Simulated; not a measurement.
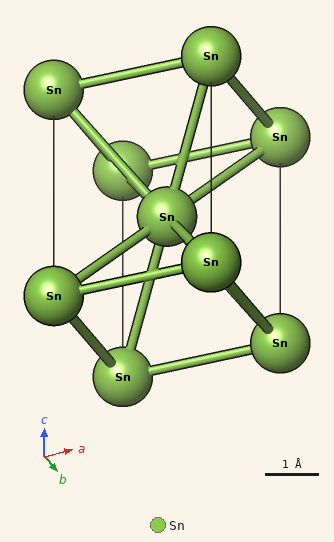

Fig. 1: The input geometry (ball-and-stick view of the cell 2 times as large as that of the calculation, set on its symmetry axes, seen at an oblique angle). An atom can appear more than once, as a periodic image. Near neighbours in the periodic cell (some may lie outside the picture): Sn has 12 Sn at 3.28 to 3.37 Å.

## Single-point calculation, with input and output: Sn

The run: single-point calculation of Sn (Immm, 1 atom in the cell). Method and program: DFT PBEsol+D3(BJ), scalar-relativistic, plane waves, PAW, no spin polarisation.

The structure derives from a Materials Project entry. It belongs to a series of runs on one base structure; here: strain -0.050 along x and y, -0.025 along z, atoms carried along.

The input
```yaml
crystal:
  lattice:
    - [-1.64021205, 1.68676965, 2.27988345]
    - [1.64021205, -1.68676965, 2.27988345]
    - [1.64021205, 1.68676965, -2.27988345]
  atoms:
    - { symbol: Sn, position: [0.0, 0.0, 0.0] }
basis:
  ecutwfc: 420
kpoints:
  mp_grid: { grid: [20, 20, 20] }
hamiltonian:
  xc: pbesol
  dispersion: d3bj
scf:
  occupations: { method: gaussian, width: 0.15 }
output:
  forces: true
  stress: true
  eigenvalues: true
  write_density: true
  write_potential: true
  elf: true
  volumetric_format: npy
```

Run on 1 thread of Intel Xeon @ 2.50GHz (Skylake/Cascade Lake), 189 GiB of memory available, shared host.

Launch command:
```bash
dft run input.yaml --threads 1 --pin off --max-ram 2560MiB --backend cpu --events-out ev --progress --plain --runs-dir out
```

What the program printed
```
Engine: dft, x86_64-unknown-linux-gnu
Pseudopotentials: kind: paw
Pseudopotential: Sn, paw, valence charge 14, recommended cutoff 420 eV (normal), Sn.paw
Functional definition: PBEsol
  exchange = pbesol_x
  correlation = pbesol_c
Crystal: 1 atoms, lattice volume = 25.231 Å³
Basis set: ecut = 420 eV, 515 PW (Γ), exchange–correlation on 48×48×48 points (8 copies of the dense FFT grid, shifted against one another)
Bands: 11, of which v1, the nominal top of the filled ones, is band 7 counted from 1 (6 counted from 0)
Symmetry: 8 space group operations
Space group: Immm (ITA 71), of the structure as read, at distance tolerance 2.9e-5 Å
k-points: 1166 of 8000
Non-local potential: Sn, projectors of the file, l = 0: 2, l = 1: 2, l = 2: 2, l = 3: 2
PAW form: soft (Blöchl's): semilocal exchange-correlation on the pseudo side does not see the compensation charge
PAW frozen core: Sn, regenerated for the run's functional, and the local potential with it (the file was generated under x = pbe(κ = 0.804, μ = 0.2195149727645171), c = pbe(β = 0.06672455060314922))
PAW one-centre angular grid: Sn, 590 points (default); XC on 64 Gauss nodes
Initial density: superposition of atomic densities (neutral atoms: chi_scale 0, normalization atom), corrected by the library's trained network
Initial wavefunctions: pseudopotential atomic-orbital guess
Functional: x = pbesol(κ = 0.804, μ = 0.12345679012345678), c = pbesol(β = 0.046)
SCF iter   1: F=—  HF=-5950.166758 eV  |F-HF|=—  |Δ(HF+E_count)|=         —  Δρ=2.83e-3  dr2=1.02e-3  ethr=1.77e-3  ⟨swp⟩=4.9  Hψ=75650  notcnv=0
preconditioner: auto → none  [metal: Δε(μ)=0.006 eV  Ē_g=23.348 eV  σ=0.150 eV  W_gap=0.02  n_scr=8 (ndim 8)  ℏωp=27.7 eV  f_vac=0.000  D(μ)=0.62/eV (n_scr^D=0)  sad-step TF]
SCF iter   2: F=—  HF=-5950.165818 eV  |F-HF|=—  |Δ(HF+E_count)|=   9.40e-4  Δρ=1.54e-3  dr2=3.20e-4  ethr=7.30e-6  ⟨swp⟩=1.7  Hψ=22993  notcnv=0
SCF iter   3: F=—  HF=-5950.165700 eV  |F-HF|=—  |Δ(HF+E_count)|=   1.18e-4  Δρ=3.37e-4  dr2=2.16e-5  ethr=2.29e-6  ⟨swp⟩=2.0  Hψ=20742  notcnv=0
SCF iter   4: F=—  HF=-5950.165684 eV  |F-HF|=—  |Δ(HF+E_count)|=   1.58e-5  Δρ=1.71e-4  dr2=6.47e-6  ethr=1.54e-7  ⟨swp⟩=2.0  Hψ=20770  notcnv=0
SCF iter   5: F=—  HF=-5950.165681 eV  |F-HF|=—  |Δ(HF+E_count)|=   3.33e-6  Δρ=8.98e-5  dr2=1.71e-6  ethr=4.62e-8  ⟨swp⟩=2.0  Hψ=20741  notcnv=0
SCF iter   6: F=—  HF=-5950.165680 eV  |F-HF|=—  |Δ(HF+E_count)|=   1.15e-6  Δρ=2.90e-5  dr2=1.74e-7  ethr=1.22e-8  ⟨swp⟩=2.3  Hψ=20300  notcnv=0
SCF iter   7: F=-5950.165679 eV  HF=-5950.165679 eV  |F-HF|=4.50e-9  |Δ(HF+E_count)|=   1.30e-7  Δρ=4.04e-6  dr2=2.93e-9  ethr=7.14e-10  ⟨swp⟩=9.0  Hψ=87430  notcnv=0
SCF 1 converged in 7 iterations: F = -5950.165679 eV  dr2 = 2.93e-9
  greatest PAW one-centre occupation: 0.992 electrons in one spin orbital (limit 2), on the Sn atom at site 0 (counted from 0), in its partial waves of l = 2
SCF converged after 7 iterations
Free energy (F): -5950.165679 eV
Harris-Foulkes:  -5950.165679 eV  (|F-HF|=4.50e-9)
Internal energy: -5950.158701 eV  (E = F + TS)
E sigma→0 (E₀):  -5950.162190 eV
Entropy (-TS):   -0.006979 eV (-6.979 meV/atom)
Fermi energy:    11.924484 eV
--- Per-component energies (eV) ---
  E_band       = -67.042383
  E_kinetic    = 187.464670
  E_local      = -773.180439  (includes V_loc(G=0)·N_el)
  E_nonlocal   = -30.840611
  E_hartree    = 499.774887
  E_xc         = -380.296468
  E_vxc        = -98.108011  (∫ρ·V_xc dr)
  E_paw        = -4063.406511  (= ΣΔE_a)
  E_vpaw       = -351.930166  (= ΣTr[D̂ρ^β])
  E_aug_tail   = -0.000000  (compensation charges beyond the density's cutoff)
  E_ewald      = -1389.537998
  E_disp       = -0.421070  (pairwise vdW)
  E_core_change = 0.284840  (= ΣΔE_core)
  E_smearing   = -0.006979  (= −TS)
  E_closure    = 0.000000  (closes the sum)
  Σ components = -5950.165679   (vs F -5950.165679, Δ=0.00e0)
--- Forces (eV/Å), atoms counted from 1 ---
  atom   1  Sn     0.00000000     0.00000000     0.00000000
  max |Σ_I F_I| component: 0.00e0 eV/Å
--- Stress (GPa, compression-positive) ---
        0.948139       0.000000       0.000000
        0.000000      -0.318291       0.000000
        0.000000       0.000000       0.251999
  P = ⅓ Tr σ = 0.2939 GPa (2.939 kbar)
--- Band table (eV; the first three rows and the last of 1166) ---
  k-point 0: bands = ["-9.6432", "-9.6243", "-9.6117", "-9.5389", "-9.5109", "0.1772", "19.8979", "20.1147", "20.5847", "22.6417", "23.7944"]
  k-point 1: bands = ["-9.6423", "-9.6223", "-9.6071", "-9.5403", "-9.5103", "0.2488", "19.5717", "19.7015", "20.2234", "22.1159", "24.3530"]
  k-point 2: bands = ["-9.6462", "-9.6099", "-9.5937", "-9.5459", "-9.5071", "0.4640", "18.7989", "18.8222", "19.4023", "21.2825", "24.2719"]
  k-point 1165: bands = ["-9.7355", "-9.6688", "-9.4373", "-9.4008", "-9.4002", "7.4119", "8.1383", "13.3895", "14.1176", "16.9903", "17.7899"]
```

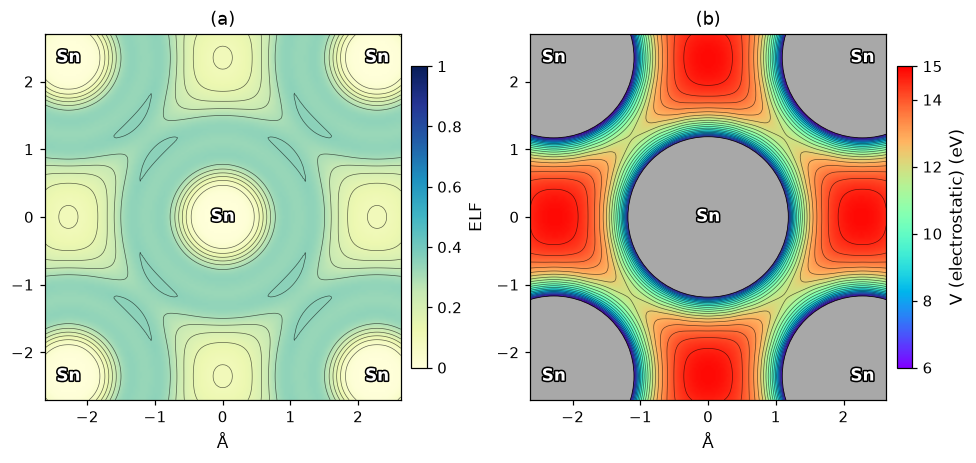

Fig. 2: (a) ELF; (b) electrostatic potential (local pseudopotential plus Hartree) felt by an electron on the (110) plane of the conventional cell. Grey discs, where drawn, cover atomic cores. Sn–Sn (3.28 Å): the ELF is about 0.35 at the midpoint (no localised pair between them). Outside the cores the potential energy rises away from the atoms and is highest about 2.3 Å from the nearest atoms; outside the discs it spans about 9 eV, and its zero is arbitrary. In a PAW calculation such maps are meaningful between the atoms, not at the nuclei.

Results in brief

| quantity | value |
| --- | --- |
| outcome | converged |
| space group (tolerance 0.01 Å) | Immm (71) |
| electrons treated | 14 |
| free energy | −5950.1657 eV |
| Fermi energy | 11.924 eV |
| gap on the k-point mesh | none (metallic) |
| pressure | 0.29 GPa |
| largest force (length of the vector) | under 0.001 eV/Å |
| wall time | 51 s |
| peak memory | 0.58 GiB |
